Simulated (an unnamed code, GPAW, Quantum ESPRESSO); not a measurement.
# Bands by layer and vacuum level of monolayer Al2O3, part 8 of 9

Aim: the bands that angle-resolved photoemission would see on monolayer Al2O3, and the vacuum level.

unnamed code, Quantum ESPRESSO 7.5 and GPAW 26.7.0; DFT, LDA, plane-wave PAW, default files, scalar-relativistic (the session's first sound run).

So far. Step 4 (Layer-resolved bands, DOS and potential): The largest force component on a free atom is 0.078 eV/Å. The relaxation held a dispersion term that this run leaves out, so the two needn't agree; the term doesn't enter the levels.

## (10) GPAW, plane waves

This step: DFT, LDA, PAW datasets of GPAW, plane waves, scalar-relativistic (GPAW 26.7.0).

GPAW, with its own PAW datasets and plane waves, is a further check on the main run's cell.

run.py reads:

```python
import json
import numpy as np
from ase import Atoms
from ase.parallel import paropen
from gpaw import GPAW, PW, FermiDirac, Mixer, MixerDif, setup_paths

atoms = Atoms(['O', 'Al', 'O', 'Al', 'O'],
              cell=[[2.884325, 0.0, 0.0], [-1.442162, 2.497899, 0.0], [0.0, 0.0, 19.151437]],
              scaled_positions=[[0.333333, 0.666667, 0.60497], [0.0, -0.0, 0.571327], [0.666667, 0.333333, 0.5], [0.0, -0.0, 0.428673], [0.333333, 0.666667, 0.39503]],
              pbc=(True, True, True))
params = dict(mode=PW(500),
              xc='LDA',
              kpts={'size': (12, 12, 1), 'gamma': True},
              occupations=FermiDirac(0.02),
              nbands=-8,
              maxiter=200,
              txt='gs.txt',
              mixer=Mixer(0.05, 8, 80))
atoms.calc = calc = GPAW(**params)
atoms.get_potential_energy()
ef = calc.get_fermi_level()
nk, ns = len(calc.get_ibz_k_points()), calc.get_number_of_spins()
out = dict(free=atoms.get_potential_energy(force_consistent=True), ef=ef, nel=calc.get_number_of_electrons(), cell=atoms.cell[:], frac=atoms.get_scaled_positions(wrap=False),
           eig=[[calc.get_eigenvalues(k, s) for k in range(nk)] for s in range(ns)], forces=atoms.get_forces(apply_constraint=False))
out['v'] = calc.get_electrostatic_potential().mean(axis=(0, 1))
out['site_potential'] = calc.get_atomic_electrostatic_potentials()
dos = calc.dos(shift_fermi_level=False)
e = ef + np.arange(-30, 12, 0.05)
out['e'], out['dos'] = e - ef, dos.raw_dos(e, width=0.12)
kpts = [[0.333333, 0.333333, 0.0], [0.316667, 0.316667, 0.0], [0.3, 0.3, 0.0], [0.283333, 0.283333, 0.0], ..., [0.35, 0.3, 0.0]]  # list cut here
bands = calc.fixed_density(kpts=kpts, symmetry='off', txt='bands.txt', convergence={'bands': -2})
out['band_e'] = [[bands.get_eigenvalues(k, s) for k in range(len(kpts))] for s in range(ns)]
bands.write('bands.gpw', mode='all')
with paropen('out.json', 'w') as f:
    json.dump(out, f, default=lambda a: a.tolist())
```

The run is started by

```
> OMP_NUM_THREADS=1 mpirun -n 4 gpaw python run.py > run.log
```

Numbers of over 12 decimals in the logs are rounded to 6 here.

The program printed:

```text
__  _  _
 | _ |_)|_||  |
 |__||  | ||/\| - 26.7.0

units:  Angstrom and eV
cores:  4
OpenMP: True

Versions:

Paths:

Git-hashes:

OMP_NUM_THREADS: 1

Environment variables:
  GPAW_CPUPY:          False
  GPAW_DEBUG:          False
  GPAW_MPI_BACKEND:    cgpaw
  GPAW_MPI_OPTIONS:    None
  GPAW_NO_C_EXTENSION: False
  GPAW_NO_GPU_MPI:     False
  GPAW_TRACE:          False
  GPAW_USE_GPUS:       False

Input parameters:
  mode=PW(ecut=500.0),
  kpts=MonkhorstPack(size=(12, 12, 1), gamma=True),
  maxiter=200,
  mixer=Pulay(name='pulay', nmaxold=8, beta=0.05, weight=80, sigma=0.015, g_ss=None),
  nbands=-8,
  occupations=Occupations(name='fermi-dirac', width=0.02, fixmagmom=False),
  xc=XC(name='LDA')

Diagonalizing LCAO Hamiltonian
Converting LCAO to pw mode

        O
       Al

           O

       Al

Atoms  # Å, Bohr magnetons
|   | symbol |         x |        y |         z |    initial magnetic moments |
|---|--------|-----------|----------|-----------|-----------------------------|
| 0 |      O | -0.000001 | 1.665267 | 11.586045 | ( 0.0000,  0.0000,  0.0000) |
| 1 |     Al |  0.000000 | 0.000000 | 10.941733 | ( 0.0000,  0.0000,  0.0000) |
| 2 |      O |  1.442164 | 0.832632 |  9.575719 | ( 0.0000,  0.0000,  0.0000) |
| 3 |     Al |  0.000000 | 0.000000 |  8.209704 | ( 0.0000,  0.0000,  0.0000) |
| 4 |      O | -0.000001 | 1.665267 |  7.565392 | ( 0.0000,  0.0000,  0.0000) |

Unit cell  # Å
| periodic |         x |        y |         z |   lengths |     angles |
|----------|-----------|----------|-----------|-----------|------------|
|      yes |  2.884325 | 0.000000 |  0.000000 |  2.884325 |  90.000000 |
|      yes | -1.442162 | 2.497899 |  0.000000 |  2.884325 |  90.000000 |
|      yes |  0.000000 | 0.000000 | 19.151437 | 19.151437 | 119.999989 |

Number of symmetries: 2
Symmetry operations  # r_c * U_cc + t_c -> r_c
|   | kind |            matrix            |
|---|------|------------------------------|
| 0 |  E   |  1, 0, 0,  0, 1, 0,  0, 0, 1 |
| 1 |  σ   |  1, 0, 0,  0, 1, 0,  0, 0,-1 |

BZ-sampling:
  Number of BZ points: 144
  Number of IBZ points: 74

  Monkhorst-Pack size: [12, 12, 1]
  Monkhorst-Pack shift: [0.041667, 0.041667, 0.0]

K-points  # in reciprocal-cell coordinates
|     |                                coordinates |     weight |
|-----|--------------------------------------------|------------|
|   0 | ( -0.00000000,  -0.00000000,   0.00000000) | 0.00694444 |
|   1 | ( -0.00000000,   0.08333333,   0.00000000) | 0.01388889 |
|   2 | ( -0.00000000,   0.16666667,   0.00000000) | 0.01388889 |
|   3 | ( -0.00000000,   0.25000000,   0.00000000) | 0.01388889 |
|   4 | ( -0.00000000,   0.33333333,   0.00000000) | 0.01388889 |
|   5 | ( -0.00000000,   0.41666667,   0.00000000) | 0.01388889 |
|   6 | ( -0.00000000,   0.50000000,   0.00000000) | 0.00694444 |
|   7 | (  0.08333333,  -0.41666667,   0.00000000) | 0.01388889 |
|   8 | (  0.08333333,  -0.33333333,   0.00000000) | 0.01388889 |
|   9 | (  0.08333333,  -0.25000000,   0.00000000) | 0.01388889 |
| ... |                                            |            |
|  73 | (  0.50000000,   0.50000000,   0.00000000) | 0.00694444 |

Plane wave coefficients: 3532
Cutoff: 500.0 eV

Spin-components: 1 (collinear spins)
Bands:           20
Projectors:      25
Spin-degeneracy: 2
Datatype:        complex128

  Storage: CPU
  Wave functions: 82_619_520 bytes (20_654_880 per core)
  Projectors: 99_143_424 bytes (24_785_856 per core)

Parallelization:
  kpt:    4
  domain: 1
  band:   1

Density:
  Valence electrons: 24.0
  Components: 1
  Grid points: [ 15  15 100]
  Charge: 0.0  # |e|

Potential:
  Grid points: [ 15  15 100]

species:
  O:
    name:    Oxygen
    Z:       8.0
    valence: 6
    core:    2
    charge:  0.0  # [|e|]
    file:    O.LDA.gz
    compensation charges:
      type: gauss
      rc: 0.21  # [Å]
      lmax: 2
    cutoffs:
      filter: 1.17  # [Å]
      core: 0.83  # [Å]
    projectors
    | kind |    occ | energy [eV] | rcut [Å] |
    |------|--------|-------------|----------|
    |   2s |  2.000 |     -23.752 |    0.688 |
    |   2p |  4.000 |      -9.195 |    0.598 |
    |    s |        |       3.459 |    0.688 |
    |    p |        |      18.016 |    0.598 |
    |    d |        |       0.000 |    0.619 |

    Using partial waves for O as LCAO basis

  Al:
    name:    Aluminium
    Z:       13.0
    valence: 3
    core:    10
    charge:  0.0  # [|e|]
    file:    Al.LDA.gz
    compensation charges:
      type: gauss
      rc: 0.34  # [Å]
      lmax: 2
    cutoffs:
      filter: 1.91  # [Å]
      core: 2.36  # [Å]
    projectors
    | kind |    occ | energy [eV] | rcut [Å] |
    |------|--------|-------------|----------|
    |   3s |  2.000 |      -7.830 |    1.085 |
    |   3p |  1.000 |      -2.783 |    1.085 |
    |    s |        |      19.382 |    1.085 |
    |    p |        |      24.428 |    1.085 |
    |    d |        |       0.000 |    1.085 |

    Using partial waves for Al as LCAO basis

Reference energy: -19240.566820  # eV

eigensolver:
  PPCG
  Converge bands: occupied
  niter=2

density mixing:
  Pulay-Mixer
  Linear mixing parameters: 0.05
  Old densities: 8
  Fourier metric: weight=80, sigma=0.015

occupation numbers:
  Fermi-Dirac:
    width: 0.0200  # eV

poisson solver:
  ecut: 4000.0  # eV

xc functional:
  name: None

convergence criteria:
- Maximum [total energy] change in last 3 cyles: 0.0005 eV / valence electron
- Maximum integral of absolute [dens]ity change: 0.0001 electrons / valence electron
- Maximum integral of absolute [eigenst]ate change: 4e-08 eV^2 / valence electron
maximum number of iterations: 200

SCF iterations
|iter     |      energy | eigst |  dens |
|---------|-------------|-------|-------|
|iter:   1|  -43.091794 | -0.07 |       |
|iter:   2|  -42.167199 | -2.00 | -0.72 |
|iter:   3|  -39.422005 | -0.99 | -0.77 |
|iter:   4|  -39.379515 | -2.65 | -1.20 |
|iter:   5|  -39.348273 | -2.62 | -1.32 |
|iter:   6|  -39.341666 | -2.89 | -1.69 |
|iter:   7|  -39.341639c| -4.74 | -2.51 |
|iter:   8|  -39.340385c| -4.05 | -2.54 |
|iter:   9|  -39.340471c| -4.49 | -2.94 |
|iter:  10|  -39.340260c| -4.69 | -2.84 |
|iter:  11|  -39.340248c| -5.97 | -3.35 |
|iter:  12|  -39.340248c| -7.10 | -3.84 |
|iter:  13|  -39.340247c| -7.46c| -4.15c|

Converged in 13 steps
Energy contributions relative to reference atoms: (reference = -19240.566820)

Energy contributions:
  Kinetic:          33.750297
  Coulomb:         -28.495622
  Zero:              0.069735
  External:          0.000000
  Xc:              -44.664657
  Entropy:          -0.000000
  Spinorbit:         0.000000
  ----------------------------
  Free energy:     -39.340247
  Extrapolated:    -39.340247

dipole moment: (-5.011443, -8.465982, -0.000002)  # |e|*Ang

Fermi level: -3.539
Eigenvalues  # (at kpt = [-0.000, -0.000, 0.000])
| band index |      eig [eV] | occ [0-2] |
|------------|---------------|-----------|
|          0 |       -22.787 |     2.000 |
|        ... |               |           |
|          4 |        -6.173 |     2.000 |
|          5 |        -5.730 |     2.000 |
|          6 |        -5.730 |     2.000 |
|          7 |        -5.439 |     2.000 |
|          8 |        -5.439 |     2.000 |
|          9 |        -4.696 |     2.000 |
|         10 |        -4.696 |     2.000 |
|         11 |        -4.314 |     2.000 |
|         12 |         0.835 |     0.000 |
|         13 |         3.209 |     0.000 |
|         14 |         3.435 |     0.000 |
|         15 |         4.383 |     0.000 |
|         16 |         4.859 |     0.000 |
|         17 |         5.375 |     0.000 |
|         18 |         6.613 |     0.000 |
|         19 |         7.896 |     0.000 |

Gap: 4.866 eV
Transition (v -> c):
  (s=0, k=2, n=11, [-0.00, 0.17, 0.00]) -> (s=0, k=0, n=12, [-0.00, -0.00, 0.00])
Direct/indirect transitions are different
Direct gap: 5.149 eV
Transition at: (s=0, k=0, n=11, [-0.00, -0.00, 0.00])

Forces  # eV/Ang
|        x |        y |        z |
|----------|----------|----------|
|  0.00004 | -0.00006 |  0.20734 |  # O    0
| -0.00004 |  0.00006 | -0.05495 |  # Al   1
| -0.00002 |  0.00001 |  0.00000 |  # O    2
| -0.00004 |  0.00006 |  0.05495 |  # Al   3
|  0.00004 | -0.00006 | -0.20734 |  # O    4

```

Hardware: 4 MPI ranks of Arm Neoverse V1, shared host.

This step gave:

```yaml
free_energy: -39.34 eV
fermi_energy: -3.539 eV
gap_on_the_k_mesh: 4.866 eV
ionisation_potential_upper_face: 8.535 eV
upper_vacuum_level_less_the_lowest_empty_level_kohn_sham_affinity: 3.670 eV
ionisation_potential_lower_face: 8.535 eV
```

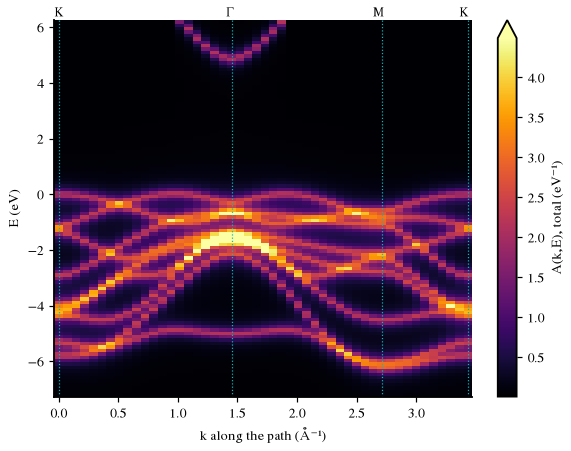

A(k,E), total over k along the path and E. Zero: valence-band maximum.

Peaks of A(k,E) at the labelled points: for each region the eleven nearest the zero at most, each over 6 % of that point's highest, and the highest may be left out; weight and spread sum the levels within three half widths or 0.3 eV, so near peaks share levels. Peaks of the spectral function, the first 40 of 56 rows:

| point | weight on | E (eV) | A (1/eV) | weight near the peak | rms spread of levels (eV) |
| --- | --- | --- | --- | --- | --- |
| K | total | -5.79 | 2.38 | 1 | 0 |
| K | total | -5.33 | 2.437 | 1 | 0 |
| K | total | -4.21 | 3.837 | 3 | 0.16 |
| K | total | -2.93 | 2.265 | 1 | 0 |
| K | total | -1.23 | 3.556 | 2 | 0.07 |
| K | total | -0.01 | 2.2 | 1 | 0 |
| K | top | -5.79 | 0.433 | 0.166 | 0 |
| K | top | -5.33 | 0.716 | 0.305 | 0 |
| K | top | -4.17 | 1.409 | 1.013 | 0.132 |
| K | top | -3.99 | 1.373 | 1.013 | 0.132 |
| K | top | -2.93 | 0.73 | 0.321 | 0 |
| K | top | -1.19 | 1.155 | 0.619 | 0.066 |
| K | top | -0.01 | 0.79 | 0.361 | 0 |
| K | middle | -5.79 | 1.174 | 0.525 | 0 |
| K | middle | -5.33 | 0.596 | 0.214 | 0 |
| K | middle | -4.35 | 1.521 | 0.728 | 0.072 |
| K | middle | -2.93 | 0.757 | 0.343 | 0 |
| K | middle | -1.31 | 1.069 | 0.509 | 0.033 |
| K | middle | -0.01 | 0.49 | 0.222 | 0 |
| Γ | total | -5.01 | 2.152 | 1 | 0 |
| Γ | total | -2.13 | 2.807 | 3 | 0.209 |
| Γ | total | -1.69 | 5.497 | 4 | 0.145 |
| Γ | total | -1.43 | 5.456 | 4 | 0.145 |
| Γ | total | -0.67 | 4.803 | 3 | 0.18 |
| Γ | total | -0.31 | 2.843 | 3 | 0.18 |
| Γ | total | 4.87 | 2.13 | 1 | 0 |
| Γ | top | -5.01 | 0.367 | 0.168 | 0 |
| Γ | top | -2.13 | 1.071 | 1.075 | 0.213 |
| Γ | top | -1.69 | 2.007 | 1.647 | 0.143 |
| Γ | top | -1.41 | 2.414 | 1.647 | 0.143 |
| Γ | top | -0.67 | 0.806 | 0.611 | 0.191 |
| Γ | top | -0.29 | 0.842 | 0.611 | 0.191 |
| Γ | top | 4.87 | 0.36 | 0.168 | 0 |
| Γ | middle | -5.01 | 0.845 | 0.395 | 0 |
| Γ | middle | -1.69 | 1.177 | 0.521 | 0.032 |
| Γ | middle | -0.67 | 2.978 | 1.611 | 0.139 |
| Γ | middle | 4.87 | 1.088 | 0.512 | 0 |
| M | total | -6.17 | 3.105 | 2 | 0.093 |
| M | total | -6.09 | 3.108 | 2 | 0.093 |
| M | total | -4.53 | 2.196 | 1 | 0 |

From the valence-band maximum. Table of planar mean, electrostatic potential by z:

| z (Å) | planar mean, electrostatic potential (eV) |
| --- | --- |
| 0 | 8.54 |
| 1 | 8.54 |
| 2 | 8.53 |
| 3 | 8.53 |
| 4 | 8.53 |
| 5 | 8.53 |
| 6 | 8.40 |
| 7 | 3.98 |
| 8 | -13.6 |
| 9 | -1.40 |
| 10 | -1.87 |
| 11 | -13.5 |
| 12 | 0.616 |
| 13 | 8.31 |
| 14 | 8.52 |
| 15 | 8.53 |
| 16 | 8.53 |
| 17 | 8.53 |
| 18 | 8.54 |
| 19 | 8.54 |

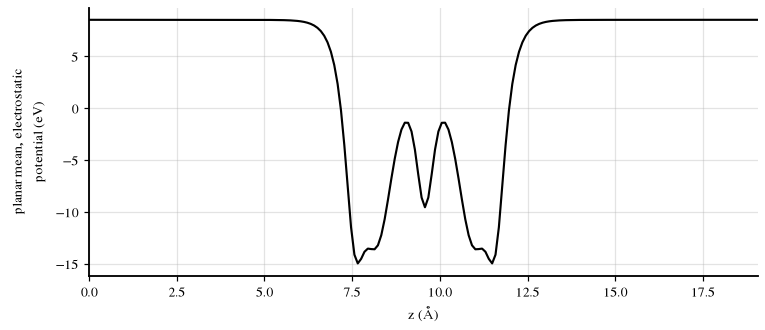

Planar mean, electrostatic potential against z.

The DOS has structure finer than the step of the table below, so its rows give means over 2 eV, whole bins alone (the curve runs from -20.0 to 7.94 eV). Peaks (eV: height): -16.1: 6.91, -5.7: 3.20, -4.4: 4.42, -3.9: 3.06, -2.9: 5.10, -2.1: 5.66, -0.8: 5.07.

Table of DOS by E, zero at the valence-band maximum; means over each step:

| E (eV) | DOS (states/eV/cell) |
| --- | --- |
| -18 | 0.932 |
| -16 | 2.07 |
| -14 | 0 |
| -12 | 0 |
| -10 | 0 |
| -8 | 0 |
| -6 | 1.41 |
| -4 | 2.02 |
| -2 | 3.45 |
| 0 | 2.11 |
| 2 | 0 |
| 4 | 0.00633 |
| 6 | 0.215 |

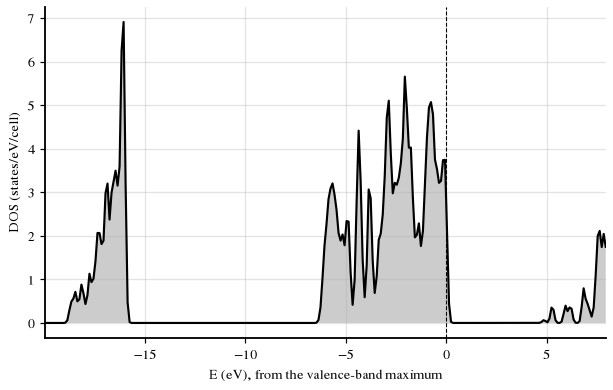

DOS, plotted against E.

Levels are drawn here with a half width of 0.15 eV, so heights of A(k,E) don't compare between steps with other widths.

(Part 8 of 9 ends here.)

[Logs are printed without paths, hosts, clocks, repeated set-up lines and the standing remarks that a program may print on its own settings, such as how far it seeks lower states.]

[Hosts, paths, dates, database ids (printed as entryN), source tags and the programs' standing remarks are cut or masked in the printed files.]

[Maps of the electrostatic potential energy from the unnamed code leave out the sawtooth potential of an applied field or a dipole correction, so their vacuum need not be flat; work functions include it.]
